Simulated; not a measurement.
**What a change does: single-point calculation on CuSn**

System: CuSn (P6₃/mmc, 4 atoms in the cell).
Method of run A: DFT r2SCAN, scalar-relativistic, plane waves, PAW, no spin polarisation.

The structure derives from an entry of the Crystallography Open Database. Text and figures count atoms from 1; the logs count them from 0 in places.

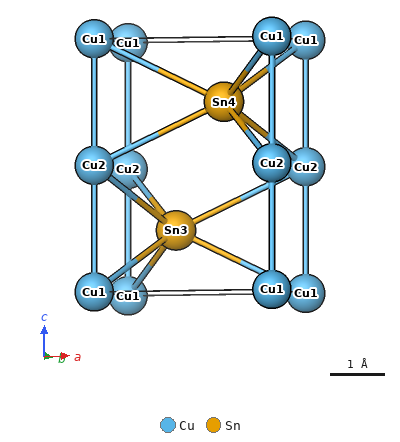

Figure 1. The structure (ball-and-stick view of the cell of the calculation, seen at an oblique angle; atoms are numbered from 1 in the order of the input). An atom can appear more than once, as a periodic image.

### Input, run A
```yaml
crystal:
  lattice:
    - [4.2552974872, 0.0, 0.0]
    - [-2.1276487436, 3.6851957245, 0.0]
    - [0.0, 0.0, 4.7413047442]
  atoms:
    - { symbol: Cu, position: [0.0, 0.0, 0.0] }
    - { symbol: Cu, position: [0.0, 0.0, 0.5] }
    - { symbol: Sn, position: [0.3333333333, 0.6666666667, 0.25] }
    - { symbol: Sn, position: [0.6666666667, 0.3333333333, 0.75] }
basis:
  ecutwfc: 500
kpoints:
  mp_grid: { grid: [12, 12, 10] }
hamiltonian:
  xc: r2scan
scf:
  occupations: { method: gaussian, width: 0.15 }
output:
  forces: true
  stress: true
  eigenvalues: true
```

Launched with:
```bash
dft run input.yaml --threads 1 --pin off --max-ram 2560MiB --backend cpu --events-out ev --progress --plain --runs-dir out
```

Hardware: 1 thread of Intel Xeon @ 2.50GHz (Skylake/Cascade Lake), 189 GiB of memory available, shared host.

### Output, shortened to warnings, some set-up lines, iterations and results (run A)
```
Basis set: ecut = 500 eV, 1871 PW (Γ), exchange–correlation on 128×128×144 points (64 copies of the dense FFT grid, shifted against one another)
Symmetry: 24 space group operations
k-points: 114 of 1440
Initial density: superposition of atomic densities (neutral atoms: chi_scale 0, normalization atom), corrected by the library's trained network
[...]
SCF iter   1: F=—  HF=-25339.613511 eV  |F-HF|=—  |Δ(HF+E_count)|=         —  Δρ=2.71e-2  dr2=3.51e-1  dr2_τ=4.13e-3  ethr=1.77e-3  ⟨swp⟩=6.5  Hψ=17904  notcnv=0  defer=19
SCF iter   2: F=—  HF=-25339.624061 eV  |F-HF|=—  |Δ(HF+E_count)|=   1.06e-2  Δρ=1.63e-2  dr2=9.49e-2  dr2_τ=2.34e-3  ethr=5.32e-4  ⟨swp⟩=2.0  Hψ=7512  notcnv=0  defer=225
SCF iter   3: F=—  HF=-25339.586674 eV  |F-HF|=—  |Δ(HF+E_count)|=   3.74e-2  Δρ=5.71e-3  dr2=2.18e-2  dr2_τ=1.10e-4  ethr=1.44e-4  ⟨swp⟩=2.0  Hψ=8446  notcnv=0  defer=225
SCF iter   4: F=—  HF=-25339.582117 eV  |F-HF|=—  |Δ(HF+E_count)|=   4.56e-3  Δρ=1.01e-3  dr2=6.33e-4  dr2_τ=4.58e-6  ethr=3.30e-5  ⟨swp⟩=1.0  Hψ=5475  notcnv=0  defer=225
SCF iter   5: F=—  HF=-25339.582717 eV  |F-HF|=—  |Δ(HF+E_count)|=   5.99e-4  Δρ=4.76e-4  dr2=1.91e-4  dr2_τ=1.66e-6  ethr=9.60e-7  ⟨swp⟩=2.0  Hψ=8096  notcnv=0  defer=225
SCF iter   6: F=—  HF=-25339.582763 eV  |F-HF|=—  |Δ(HF+E_count)|=   4.62e-5  Δρ=2.61e-4  dr2=8.07e-5  dr2_τ=3.72e-7  ethr=2.90e-7  ⟨swp⟩=2.0  Hψ=5783  notcnv=0  defer=225
SCF iter   7: F=—  HF=-25339.582766 eV  |F-HF|=—  |Δ(HF+E_count)|=   3.01e-6  Δρ=1.04e-4  dr2=9.54e-6  dr2_τ=3.48e-8  ethr=1.22e-7  ⟨swp⟩=2.0  Hψ=5649  notcnv=0  defer=225
SCF iter   8: F=—  HF=-25339.582765 eV  |F-HF|=—  |Δ(HF+E_count)|=   4.26e-7  Δρ=2.68e-5  dr2=9.47e-7  dr2_τ=6.72e-9  ethr=1.45e-8  ⟨swp⟩=2.6  Hψ=6535  notcnv=0  defer=225
SCF iter   9: F=-25339.582765 eV  HF=-25339.582765 eV  |F-HF|=1.56e-9  |Δ(HF+E_count)|=   1.02e-7  Δρ=5.33e-6  dr2=2.59e-8  dr2_τ=3.10e-10  ethr=1.52e-10  ⟨swp⟩=7.9  Hψ=21531 …
SCF 1 converged in 9 iterations: F = -25339.582765 eV  dr2 = 2.59e-8
SCF converged after 9 iterations
Free energy (F): -25339.582765 eV
Harris-Foulkes:  -25339.582765 eV  (|F-HF|=1.56e-9)
Internal energy: -25339.568610 eV  (E = F + TS)
E sigma→0 (E₀):  -25339.575687 eV
Entropy (-TS):   -0.014156 eV (-3.539 meV/atom)
Fermi energy:    13.295654 eV
--- Per-component energies (eV) ---
  E_band       = -1030.150633
  E_kinetic    = 974.010575
  E_local      = -11769.565960  (includes V_loc(G=0)·N_el)
  E_nonlocal   = 724.588894
  E_hartree    = 5590.828236
  E_xc         = -916.948831
  E_vxc        = -459.152395  (∫ρ·V_xc dr)
  E_paw        = -11676.961727  (= ΣΔE_a)
  E_vpaw       = -1713.237465  (= ΣTr[D̂ρ^β])
  E_aug_tail   = 0.000278  (compensation charges beyond the density's cutoff)
  E_vtau       = 31.556981  (kinetic-family band-sum trace: ∫τ·v_τ [+ j·A + Jᵃ·Aᵃ] dr)
  E_ewald      = -8266.388497
  E_core_change = 0.868424  (= ΣΔE_core)
  E_smearing   = -0.014156  (= −TS)
  E_closure    = 0.000000  (closes the sum)
  Σ components = -25339.582765   (vs F -25339.582765, Δ=0.00e0)
--- Forces (eV/Å), atoms counted from 1 ---
  atom   1  Cu    -0.00000000    -0.00000000     0.00000000
  atom   2  Cu    -0.00000000     0.00000000     0.00000000
  atom   3  Sn    -0.00000000     0.00000000     0.00000000
  atom   4  Sn     0.00000000    -0.00000000     0.00000000
  max |Σ_I F_I| component: 2.31e-18 eV/Å
--- Stress (GPa, compression-positive) ---
       -2.885281      -0.000000       0.000000
       -0.000000      -2.885281       0.000000
        0.000000       0.000000       7.906872
  P = ⅓ Tr σ = 0.7121 GPa (7.121 kbar)
```

The input of run B differs as follows (lines with − go, lines with + come):
```diff
-    - [4.2552974872, 0.0, 0.0]
-    - [-2.1276487436, 3.6851957245, 0.0]
-    - [0.0, 0.0, 4.7413047442]
+    - [4.3690420789, 0.0, 0.0]
+    - [-2.1845210395, 3.7837014305, 0.0]
+    - [0.0, 0.0, 4.4976459901]
```

Predict how the results change.

With the same functional and potentials, run B lies 103.7 meV per atom higher. The pressure goes from 0.71 to 2.84 GPa. The number of SCF iterations is the same. The plane waves at Γ go from 1871 to 1859.

### Output, shortened to warnings, some set-up lines, iterations and results (run B)
```
Basis set: ecut = 500 eV, 1859 PW (Γ), exchange–correlation on 128×128×144 points (64 copies of the dense FFT grid, shifted against one another)
Symmetry: 24 space group operations
k-points: 114 of 1440
Initial density: superposition of atomic densities (neutral atoms: chi_scale 0, normalization atom), corrected by the library's trained network
[...]
SCF iter   1: F=—  HF=-25339.199141 eV  |F-HF|=—  |Δ(HF+E_count)|=         —  Δρ=2.71e-2  dr2=3.55e-1  dr2_τ=4.08e-3  ethr=1.77e-3  ⟨swp⟩=6.6  Hψ=17897  notcnv=0  defer=17
SCF iter   2: F=—  HF=-25339.208174 eV  |F-HF|=—  |Δ(HF+E_count)|=   9.03e-3  Δρ=1.61e-2  dr2=9.25e-2  dr2_τ=2.36e-3  ethr=5.37e-4  ⟨swp⟩=2.0  Hψ=7509  notcnv=0  defer=223
SCF iter   3: F=—  HF=-25339.171631 eV  |F-HF|=—  |Δ(HF+E_count)|=   3.65e-2  Δρ=5.89e-3  dr2=2.29e-2  dr2_τ=1.10e-4  ethr=1.40e-4  ⟨swp⟩=2.0  Hψ=8451  notcnv=0  defer=223
SCF iter   4: F=—  HF=-25339.167071 eV  |F-HF|=—  |Δ(HF+E_count)|=   4.56e-3  Δρ=1.07e-3  dr2=6.52e-4  dr2_τ=4.91e-6  ethr=3.48e-5  ⟨swp⟩=1.1  Hψ=5477  notcnv=0  defer=222
SCF iter   5: F=—  HF=-25339.167711 eV  |F-HF|=—  |Δ(HF+E_count)|=   6.40e-4  Δρ=4.48e-4  dr2=1.98e-4  dr2_τ=1.89e-6  ethr=9.88e-7  ⟨swp⟩=2.0  Hψ=8119  notcnv=0  defer=222
SCF iter   6: F=—  HF=-25339.167766 eV  |F-HF|=—  |Δ(HF+E_count)|=   5.56e-5  Δρ=3.03e-4  dr2=8.95e-5  dr2_τ=3.95e-7  ethr=3.00e-7  ⟨swp⟩=2.0  Hψ=6022  notcnv=0  defer=222
SCF iter   7: F=—  HF=-25339.167770 eV  |F-HF|=—  |Δ(HF+E_count)|=   3.54e-6  Δρ=1.04e-4  dr2=8.68e-6  dr2_τ=3.21e-8  ethr=1.36e-7  ⟨swp⟩=2.0  Hψ=5940  notcnv=0  defer=222
SCF iter   8: F=—  HF=-25339.167770 eV  |F-HF|=—  |Δ(HF+E_count)|=   8.18e-8  Δρ=2.24e-5  dr2=6.49e-7  dr2_τ=6.15e-9  ethr=1.32e-8  ⟨swp⟩=2.5  Hψ=6306  notcnv=0  defer=222
SCF iter   9: F=-25339.167770 eV  HF=-25339.167770 eV  |F-HF|=4.92e-9  |Δ(HF+E_count)|=   1.08e-7  Δρ=4.94e-6  dr2=1.90e-8  dr2_τ=2.95e-10  ethr=1.52e-10  ⟨swp⟩=9.7  Hψ=20666 …
SCF 1 converged in 9 iterations: F = -25339.167770 eV  dr2 = 1.90e-8
SCF converged after 9 iterations
Free energy (F): -25339.167770 eV
Harris-Foulkes:  -25339.167770 eV  (|F-HF|=4.92e-9)
Internal energy: -25339.146557 eV  (E = F + TS)
E sigma→0 (E₀):  -25339.157163 eV
Entropy (-TS):   -0.021213 eV (-5.303 meV/atom)
Fermi energy:    13.287013 eV
--- Per-component energies (eV) ---
  E_band       = -1027.176980
  E_kinetic    = 974.742630
  E_local      = -11914.739284  (includes V_loc(G=0)·N_el)
  E_nonlocal   = 725.452994
  E_hartree    = 5664.263140
  E_xc         = -917.319360
  E_vxc        = -459.632604  (∫ρ·V_xc dr)
  E_paw        = -11676.833346  (= ΣΔE_a)
  E_vpaw       = -1713.126833  (= ΣTr[D̂ρ^β])
  E_aug_tail   = 0.000295  (compensation charges beyond the density's cutoff)
  E_vtau       = 31.605229  (kinetic-family band-sum trace: ∫τ·v_τ [+ j·A + Jᵃ·Aᵃ] dr)
  E_ewald      = -8195.582051
  E_core_change = 0.868424  (= ΣΔE_core)
  E_smearing   = -0.021213  (= −TS)
  E_closure    = -0.000000  (closes the sum)
  Σ components = -25339.167770   (vs F -25339.167770, Δ=0.00e0)
--- Forces (eV/Å), atoms counted from 1 ---
  atom   1  Cu     0.00000000     0.00000000     0.00000000
  atom   2  Cu     0.00000000     0.00000000     0.00000000
  atom   3  Sn     0.00000000    -0.00000000     0.00000000
  atom   4  Sn    -0.00000000     0.00000000     0.00000000
  max |Σ_I F_I| component: 4.63e-18 eV/Å
--- Stress (GPa, compression-positive) ---
       -4.782772      -0.000000       0.000000
       -0.000000      -4.782772       0.000000
        0.000000       0.000000      18.092907
  P = ⅓ Tr σ = 2.8425 GPa (28.425 kbar)
```

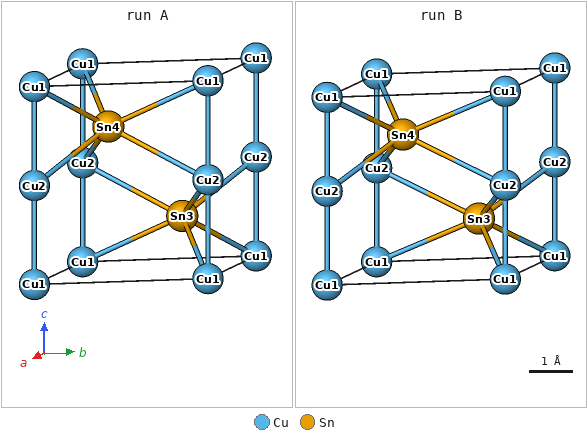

Figure 2. The two input geometries at one scale (ball-and-stick view of the cell of the calculation, seen slightly off an axis). The atoms keep their places relative to the cell (all moves are under 0.005 Å). The drawn cell changes at constant volume: a = b 4.255 → 4.369 Å (+2.7 %), c 4.741 → 4.498 Å (−5.1 %). Among the contacts that change: Cu1–Cu2 2.371 → 2.249 Å, Cu1–Sn3 2.728 → 2.762 Å.

### The two runs side by side

```tsv
quantity	run A	run B
outcome	converged	converged
free energy per atom (eV)	−6334.8957	−6334.7919
energy per atom, smearing taken to zero (eV)	−6334.8939	−6334.7893
gap on the mesh (eV)	0.00	0.00
pressure (GPa)	0.71	2.84
largest force (eV/Å)	0.000	0.000
SCF iterations	9	9
irreducible k-points	114	114
plane waves at Γ	1871	1859
wall time (shared host)	82 s	86 s
```
